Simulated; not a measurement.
**CH₃Cl (triplet): correlated methods under varied settings at distance Cl1–H2 along a hydrogen transfer = 1.367 Å**

Aim: run CH₃Cl (triplet) at one geometry under a spread of methods, basis sets, frozen cores, active spaces and options, and see what each costs and gives.

Method: the settings change from run to run; program: unnamed code, Gaussian basis.

**1. The geometry**

The geometry derives from fragments relaxed apart (PBE0/def2-TZVP) and kept rigid, so it is no stationary point. A hydrogen atom is moved between rigid fragments.

5 atoms, charge 0, spin multiplicity 3.

Atoms are counted from 1 here; the program's logs count them from 0.

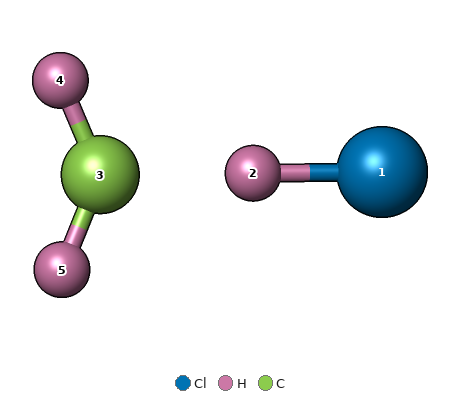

The geometry (chlorine blue, hydrogen pink, carbon green); atoms are numbered from 1 in the order of the file.

**2. CASSCF(2,4)/6-31G***

in.yaml

```yaml
crystal:
  periodic: [false, false, false]
  atoms:
    - {symbol: Cl, position_ang: [-0.873696, 0.000000, 0.000000]}
    - {symbol: H, position_ang: [0.493304, 0.000000, 0.000000]}
    - {symbol: C, position_ang: [2.113304, 0.000000, 0.000000]}
    - {symbol: H, position_ang: [2.527772, 0.000000, 0.996161]}
    - {symbol: H, position_ang: [2.527772, 0.000000, -0.996161]}
basis:
  gaussian: {orbitals: "6-31G*"}
magnetization: {spin_polarized: false, initial_magnetization: 2}
correlation: {active_space: {window: {electrons: 2, orbitals: 4}, states: [{multiplicity: 3, weights: [1, 0.5]}]}}
```

Started as:

```
> dft run in.yaml --threads 1 --pin off --events-out ev --progress --plain --max-ram 2393MiB
```

Standard output:

```text
Functional definition: HF
  name "HF"
  cite "Fock, Z. Phys. 61, 126 (1930) doi:10.1007/BF01340294"
  parent pbe
  exchange = exact_x
  correlation = 0
695 factors; integrals over basis functions are off by at most 1.2e-7 eV
mean field evaluation 1: about -13576.3173 eV, gradient 1.4e1 eV
mean field evaluation 2: about -13576.3193 eV, gradient 1.4e1 eV
mean field evaluation 4: about -13577.4027 eV, gradient 1.9e0 eV
mean field evaluation 8: about -13577.4370 eV, gradient 2.1e-4 eV
mean field -13577.43698856 eV, -498.9616062124 hartree, gradient 3.9e-6 eV, S^2 2.000000; 0 other end points of the search recorded, 0 dependent functions left out
reference -13577.43698856 eV, -498.9616062124 hartree; 14, 12 occupied and 26, 28 virtual orbitals, 695 factors
state -13577.38929906 eV, -498.9598536553 hartree
state -13568.69584421 eV, -498.6403750822 hartree
Total energy: -13574.49148077 eV, -498.8533607976 hartree
```

It took 1.4 s on 1 thread of Arm Neoverse V2, shared host.

From the report: 16 determinants; active occupations 1.00, 0.67, 0.33, 0.00.

**3. MP2 on ROHF/cc-pVDZ**

in.yaml: that of step 2 with these lines changed.

```diff
@@ -9,4 +9,6 @@
 basis:
-  gaussian: {orbitals: "6-31G*"}
+  gaussian: {orbitals: cc-pVDZ, fitting: {mean_field: def2-universal-jkfit}}
 magnetization: {spin_polarized: false, initial_magnetization: 2}
-correlation: {active_space: {window: {electrons: 2, orbitals: 4}, states: [{multiplicity: 3, weights: [1, 0.5]}]}}
+correlation: {method: mp2, electrons: outside_noble_gas}
+accuracy: high
+output: {forces: true}
```

The command is unchanged.

Standard output, cut to the lines that bear on the results:

```text
Functional definition: HF
  name "HF"
  cite "Fock, Z. Phys. 61, 126 (1930) doi:10.1007/BF01340294"
  parent pbe
[...]
257 factors; integrals over basis functions are off by at most 2.5e-1 eV
[...]
mean field -13578.38854527 eV, -498.9965752765 hartree, gradient 2.4e-8 eV, S^2 2.000000; 0 other end points of the search recorded, 0 dependent functions left out
6 core orbitals not correlated: weight in the atoms' cores, before any rotation towards them, 1.000 or more for the frozen orbitals, at most 0.000 for the correlated occupied ones
reference -13578.38854527 eV, -498.9965752765 hartree; 8, 6 occupied and 33, 35 virtual orbitals, 257 factors
second order -6.83144041 eV of doubles, -0.10343527 eV of singles
[...]
Total energy: -13585.32342096 eV, -499.2514272574 hartree
Atom 0 at    -0.873696     0.000000     0.000000 Å, force     0.621484    -0.000000     0.000000 eV/Å
Atom 1 at     0.493304     0.000000     0.000000 Å, force    -0.833447     0.000000    -0.000000 eV/Å
Atom 2 at     2.113304     0.000000     0.000000 Å, force    -0.176403     0.000000     0.000000 eV/Å
Atom 3 at     2.527772     0.000000     0.996161 Å, force     0.194183     0.000000     0.383134 eV/Å
Atom 4 at     2.527772     0.000000    -0.996161 Å, force     0.194183    -0.000000    -0.383134 eV/Å
Dipole moment:     0.591296     0.000000    -0.000000 e Å
```

Run time: 0.39 s. Hardware: 1 thread of Arm Neoverse V2, shared host.

**4. MP2 on UHF/cc-pVDZ**

in.yaml: that of step 3 with these lines changed.

```diff
@@ -9,6 +9,4 @@
 basis:
-  gaussian: {orbitals: cc-pVDZ, fitting: {mean_field: def2-universal-jkfit}}
-magnetization: {spin_polarized: false, initial_magnetization: 2}
-correlation: {method: mp2, electrons: outside_noble_gas}
-accuracy: high
-output: {forces: true}
+  gaussian: {orbitals: cc-pVDZ}
+magnetization: {spin_polarized: true, initial_magnetization: 2}
+correlation: {method: mp2, electrons: all}
```

Launched as before.

Standard output:

```text
Functional definition: HF
  name "HF"
  cite "Fock, Z. Phys. 61, 126 (1930) doi:10.1007/BF01340294"
  parent pbe
  exchange = exact_x
  correlation = 0
456 factors; integrals over basis functions are off by at most 1.8e-3 eV
mean field evaluation 1: about -13577.3627 eV, gradient 1.1e1 eV
mean field evaluation 2: about -13577.3634 eV, gradient 1.1e1 eV
mean field evaluation 4: about -13578.5520 eV, gradient 1.8e0 eV
mean field evaluation 8: about -13578.5991 eV, gradient 7.3e-4 eV
mean field -13578.59914426 eV, -499.0043146463 hartree, gradient 2.7e-6 eV, S^2 2.028131; 0 other end points of the search recorded, 0 dependent functions left out
reference -13578.59914426 eV, -499.0043146463 hartree; 14, 12 occupied and 33, 35 virtual orbitals, 456 factors
second order -6.96870768 eV of doubles, -0.00000000 eV of singles
Total energy: -13585.56785193 eV, -499.2604099299 hartree
```

Run time: 0.3 s. Hardware: 1 thread of Arm Neoverse V2, shared host.

From the report: ⟨S²⟩ of the determinant 2.028 (pure triplet: 2.00).

**5. CCSD/cc-pVDZ**

in.yaml: that of step 4 with these lines changed.

```diff
@@ -10,3 +10,6 @@
   gaussian: {orbitals: cc-pVDZ}
-magnetization: {spin_polarized: true, initial_magnetization: 2}
-correlation: {method: mp2, electrons: all}
+magnetization: {spin_polarized: false, initial_magnetization: 2}
+hamiltonian: {xc: {name: PBE}, pseudopotentials: {relativity: scalar}}
+correlation: {method: ccsd, electrons: outside_noble_gas, diis_vectors: 1}
+accuracy: high
+output: {forces: true}
```

The command is unchanged.

Standard output, cut to the lines that bear on the results:

```text
Functional definition: PBE
  name "PBE"
  cite "Perdew, Burke & Ernzerhof, Phys. Rev. Lett. 77, 3865 (1996) doi:10.1103/PhysRevLett.77.3865"
  parent pbe
[...]
988 factors; integrals over basis functions are off by at most 3.8e-9 eV
[...]
mean field -13632.00488493 eV, -500.9669394165 hartree, gradient 3.7e-8 eV, S^2 2.000000; 0 other end points of the search recorded, 0 dependent functions left out
6 core orbitals not correlated: weight in the atoms' cores, before any rotation towards them, 1.000 or more for the frozen orbitals, at most 0.000 for the correlated occupied ones
reference -13612.15774965 eV, -500.2375706476 hartree; 8, 6 occupied and 33, 35 virtual orbitals, 988 factors
second order -7.10872764 eV of doubles, -0.35450100 eV of singles
cycle   1  -8.04311070 eV  change   -5.8e-1 eV  update   5.4e-2
[...]
cycle  32  -8.27430812 eV  change   -1.0e-9 eV  update   1.4e-9
[...]
Total energy: -13620.43205777 eV, -500.5416458625 hartree
Relativity: scalar
Atom 0 at    -0.873696     0.000000     0.000000 Å, force     0.460253     0.000000    -0.000000 eV/Å
Atom 1 at     0.493304     0.000000     0.000000 Å, force    -0.695170    -0.000000    -0.000000 eV/Å
Atom 2 at     2.113304     0.000000     0.000000 Å, force    -0.264320     0.000000     0.000000 eV/Å
Atom 3 at     2.527772     0.000000     0.996161 Å, force     0.249618    -0.000000     0.516265 eV/Å
Atom 4 at     2.527772     0.000000    -0.996161 Å, force     0.249618    -0.000000    -0.516265 eV/Å
Dipole moment:     0.563013    -0.000000    -0.000000 e Å
```

It took 16 s on 1 thread of Arm Neoverse V2, shared host.

From the report: correlation -8.2743 eV; T1 0.022; largest double amplitude 0.05. The orbitals are Kohn-Sham ones, so correlation energy and T1 don't compare with those on Hartree-Fock orbitals.

**6. CASCI(2,3)/STO-3G**

in.yaml: that of step 5 with these lines changed.

```diff
@@ -9,7 +9,4 @@
 basis:
-  gaussian: {orbitals: cc-pVDZ}
+  gaussian: {orbitals: STO-3G}
 magnetization: {spin_polarized: false, initial_magnetization: 2}
-hamiltonian: {xc: {name: PBE}, pseudopotentials: {relativity: scalar}}
-correlation: {method: ccsd, electrons: outside_noble_gas, diis_vectors: 1}
-accuracy: high
-output: {forces: true}
+correlation: {active_space: {window: {electrons: 2, orbitals: 3}, fixed_orbitals: true}}
```

The command is unchanged.

Standard output:

```text
Functional definition: HF
  name "HF"
  cite "Fock, Z. Phys. 61, 126 (1930) doi:10.1007/BF01340294"
  parent pbe
  exchange = exact_x
  correlation = 0
194 factors; integrals over basis functions are off by at most 3.4e-5 eV
mean field evaluation 1: about -13429.2216 eV, gradient 1.2e1 eV
mean field evaluation 2: about -13429.2481 eV, gradient 1.2e1 eV
mean field evaluation 4: about -13430.4693 eV, gradient 1.0e0 eV
mean field evaluation 8: about -13430.4811 eV, gradient 8.1e-4 eV
mean field -13430.48105700 eV, -493.5610753376 hartree, gradient 4.5e-6 eV, S^2 2.000000; 0 other end points of the search recorded, 0 dependent functions left out
reference -13430.48105700 eV, -493.5610753376 hartree; 14, 12 occupied and 3, 5 virtual orbitals, 194 factors
state -13430.48105700 eV, -493.5610753376 hartree
Total energy: -13430.48105700 eV, -493.5610753376 hartree
```

Wall time 0.06 s (1 thread of Arm Neoverse V2, shared host).

From the report: 4 determinants; active occupations 1.00, 1.00, 0.00. With so small a space the active step adds no correlation: the energy is the mean field's.

**7. BCCD(T) on ROHF/cc-pVDZ**

in.yaml: that of step 6 with these lines changed.

```diff
@@ -9,4 +9,6 @@
 basis:
-  gaussian: {orbitals: STO-3G}
+  gaussian: {orbitals: cc-pVDZ}
 magnetization: {spin_polarized: false, initial_magnetization: 2}
-correlation: {active_space: {window: {electrons: 2, orbitals: 3}, fixed_orbitals: true}}
+correlation: {method: bccd_t, electrons: valence, diis_vectors: 2}
+accuracy: high
+output: {forces: true}
```

The command is unchanged.

Standard output, cut to the lines that bear on the results:

```text
Functional definition: HF
  name "HF"
  cite "Fock, Z. Phys. 61, 126 (1930) doi:10.1007/BF01340294"
  parent pbe
[...]
988 factors; integrals over basis functions are off by at most 3.8e-9 eV
[...]
mean field -13578.38945347 eV, -498.9966086523 hartree, gradient 1.2e-8 eV, S^2 2.000000; 0 other end points of the search recorded, 0 dependent functions left out
6 core orbitals not correlated: weight in the atoms' cores, before any rotation towards them, 1.000 or more for the frozen orbitals, at most 0.000 for the correlated occupied ones
reference -13578.38945347 eV, -498.9966086523 hartree; 8, 6 occupied and 33, 35 virtual orbitals, 988 factors
second order -6.83487818 eV of doubles, -0.10341984 eV of singles
cycle   1  -7.70255914 eV  change   -7.6e-1 eV  update   5.7e-2
[...]
cycle  31  -7.92788119 eV  change   5.8e-11 eV  update  5.6e-10
perturbative correction -0.14525831 eV, -0.0053381443 hartree
[...]
Total energy: -13586.46259298 eV, -499.2932910568 hartree
Atom 0 at    -0.873696     0.000000     0.000000 Å, force     0.380079     0.000000    -0.000000 eV/Å
Atom 1 at     0.493304     0.000000     0.000000 Å, force    -0.557029    -0.000000     0.000000 eV/Å
Atom 2 at     2.113304     0.000000     0.000000 Å, force    -0.360258     0.000000    -0.000000 eV/Å
Atom 3 at     2.527772     0.000000     0.996161 Å, force     0.268604    -0.000000     0.558004 eV/Å
Atom 4 at     2.527772     0.000000    -0.996161 Å, force     0.268604    -0.000000    -0.558004 eV/Å
Dipole moment:     0.555662     0.000000    -0.000000 e Å
```

Wall time 18 s (1 thread of Arm Neoverse V2, shared host); peak memory 0.35 GiB.

From the report: correlation -8.0731 eV; largest double amplitude 0.05.

**8. CCSD(T) on UHF/def2-mTZVP**

in.yaml: that of step 7 with these lines changed.

```diff
@@ -9,6 +9,6 @@
 basis:
-  gaussian: {orbitals: cc-pVDZ}
-magnetization: {spin_polarized: false, initial_magnetization: 2}
-correlation: {method: bccd_t, electrons: valence, diis_vectors: 2}
-accuracy: high
+  gaussian: {orbitals: def2-mTZVP}
+magnetization: {spin_polarized: true, initial_magnetization: 2}
+correlation: {method: ccsd_t, electrons: outside_noble_gas}
+scf: {omitted_lower_state_checks: [cluster_reference]}
 output: {forces: true}
```

Same command.

Standard output, cut to the lines that bear on the results:

```text
Functional definition: HF
  name "HF"
  cite "Fock, Z. Phys. 61, 126 (1930) doi:10.1007/BF01340294"
  parent pbe
[...]
469 factors; integrals over basis functions are off by at most 1.2e-3 eV
[...]
mean field -13578.70034829 eV, -499.0080338261 hartree, gradient 3.4e-6 eV, S^2 2.030384; 0 other end points of the search recorded, 0 dependent functions left out
6 core orbitals not correlated: weight in the atoms' cores, before any rotation towards them, 1.000 or more for the frozen orbitals, at most 0.000 for the correlated occupied ones
reference -13578.70034829 eV, -499.0080338261 hartree; 8, 6 occupied and 36, 38 virtual orbitals, 469 factors
second order -6.53046177 eV of doubles, -0.00000000 eV of singles
cycle   1  -7.18502083 eV  change   -6.5e-1 eV  update   5.5e-2
[...]
cycle  12  -7.44039154 eV  change    1.8e-6 eV  update   1.2e-6
perturbative correction -0.14146231 eV, -0.0051986441 hartree
[...]
Total energy: -13586.28220215 eV, -499.2866618160 hartree
Atom 0 at    -0.873696     0.000000     0.000000 Å, force     0.005076    -0.000000     0.000000 eV/Å
Atom 1 at     0.493304     0.000000     0.000000 Å, force    -0.302548     0.000000    -0.000000 eV/Å
Atom 2 at     2.113304     0.000000     0.000000 Å, force     0.244353     0.000000     0.000000 eV/Å
Atom 3 at     2.527772     0.000000     0.996161 Å, force     0.026560    -0.000000     0.034708 eV/Å
Atom 4 at     2.527772     0.000000    -0.996161 Å, force     0.026560    -0.000000    -0.034708 eV/Å
Dipole moment:     0.581269    -0.000000    -0.000000 e Å
Checks for a lower state left out: cluster_reference
```

Wall time 5.5 s (1 thread of Arm Neoverse V2, shared host).

From the report: ⟨S²⟩ of the determinant 2.030 (pure triplet: 2.00); correlation -7.5819 eV; T1 0.011; largest double amplitude 0.04.

**9. CCSDT on ROHF/6-31G**

in.yaml: that of step 8 with these lines changed.

```diff
@@ -9,6 +9,5 @@
 basis:
-  gaussian: {orbitals: def2-mTZVP}
-magnetization: {spin_polarized: true, initial_magnetization: 2}
-correlation: {method: ccsd_t, electrons: outside_noble_gas}
-scf: {omitted_lower_state_checks: [cluster_reference]}
+  gaussian: {orbitals: 6-31G, fitting: {mean_field: def2-universal-jkfit}, point_charges: [{charge: 1.00, position_ang: [5.194, 0.513, -0.205]}]}
+magnetization: {spin_polarized: false, initial_magnetization: 2}
+correlation: {method: ccsdt, electrons: outside_noble_gas}
 output: {forces: true}
```

Launched as before.

Standard output, cut to the lines that bear on the results:

```text
Functional definition: HF
  name "HF"
  cite "Fock, Z. Phys. 61, 126 (1930) doi:10.1007/BF01340294"
  parent pbe
[...]
257 factors; integrals over basis functions are off by at most 4.2e-2 eV
[...]
mean field -13576.38809567 eV, -498.9230601096 hartree, gradient 2.9e-6 eV, S^2 2.000000; 2 other end points of the search recorded, 0 dependent functions left out
determinant -13576.38809567 eV, -498.9230601096 hartree, with singles and doubles -13580.20695901 eV, -499.0634007486 hartree
determinant -13573.51364772 eV, -498.8174260957 hartree, with singles and doubles -13577.25067838 eV, -498.9547594393 hartree
determinant -13573.50520502 eV, -498.8171158322 hartree, with singles and doubles -13577.24375510 eV, -498.9545050135 hartree
6 core orbitals not correlated: weight in the atoms' cores, before any rotation towards them, 1.000 or more for the frozen orbitals, at most 0.000 for the correlated occupied ones
reference -13576.38809567 eV, -498.9230601096 hartree; 8, 6 occupied and 14, 16 virtual orbitals, 257 factors
second order -2.97478380 eV of doubles, -0.09753346 eV of singles
cycle   1  -3.56281397 eV  change   -4.9e-1 eV  update   6.3e-2
[...]
cycle  15  -3.87465038 eV  change   -2.3e-7 eV  update   6.7e-7
[...]
Total energy: -13580.26274606 eV, -499.0654508849 hartree
Atom 0 at    -0.873696     0.000000     0.000000 Å, force    -0.634993     0.005634    -0.002160 eV/Å
Atom 1 at     0.493304     0.000000     0.000000 Å, force     0.447756    -0.014794     0.002191 eV/Å
Atom 2 at     2.113304     0.000000     0.000000 Å, force    -0.043047     0.107227     0.012894 eV/Å
Atom 3 at     2.527772     0.000000     0.996161 Å, force     0.109115    -0.054947     0.431168 eV/Å
Atom 4 at     2.527772     0.000000    -0.996161 Å, force     0.101868    -0.059402    -0.446237 eV/Å
Dipole moment:     0.343963    -0.011795     0.013571 e Å
```

It took 14 s on 1 thread of Arm Neoverse V2, shared host; peak memory 0.32 GiB.

From the report: correlation -3.8747 eV; T1 0.023; largest double amplitude 0.08.

**10. All runs side by side**

Where basis and cores are those of an earlier UCCSDT(Q)/cc-pVDZ run (-13586.4939 eV), and the state is the same kind, the miss against it is given.

| level | correlated | functions | energy (eV) | from UCCSDT(Q) (meV) | time |
| --- | --- | --- | --- | --- | --- |
| CASSCF(2,4)/6-31G* (mean of several states) |  | 40 | -13574.4915 |  | 1.4 s |
| MP2 on ROHF/cc-pVDZ | outside noble gas | 47 | -13585.3234 | 1170.5 | 0.39 s |
| MP2 on UHF/cc-pVDZ | all | 47 | -13585.5679 |  | 0.3 s |
| CCSD/cc-pVDZ (on PBE orbitals, relativity set) | outside noble gas | 47 | -13620.4321 |  | 16 s |
| CASCI(2,3)/STO-3G |  | 17 | -13430.4811 |  | 0.06 s |
| BCCD(T) on ROHF/cc-pVDZ | valence | 47 | -13586.4626 | 31.3 | 18 s |
| CCSD(T) on UHF/def2-mTZVP | outside noble gas | 50 | -13586.2822 |  | 5.5 s |
| CCSDT on ROHF/6-31G (beside a point charge) | outside noble gas | 28 | -13580.2627 |  | 14 s |

**11. Results**

```
            quantity                                value
                runs                                    8
            quickest            CASCI(2,3)/STO-3G, 0.06 s
             slowest        BCCD(T) on ROHF/cc-pVDZ, 18 s
nearest to UCCSDT(Q)  BCCD(T) on ROHF/cc-pVDZ (+31.3 meV)
```

What this shows: Total energies in different bases or with other cores can't be set against each other. BCCD(T) on ROHF/cc-pVDZ took 301 times as long as CASCI(2,3)/STO-3G. Among the comparable runs the misses span +31 to +1170 meV.
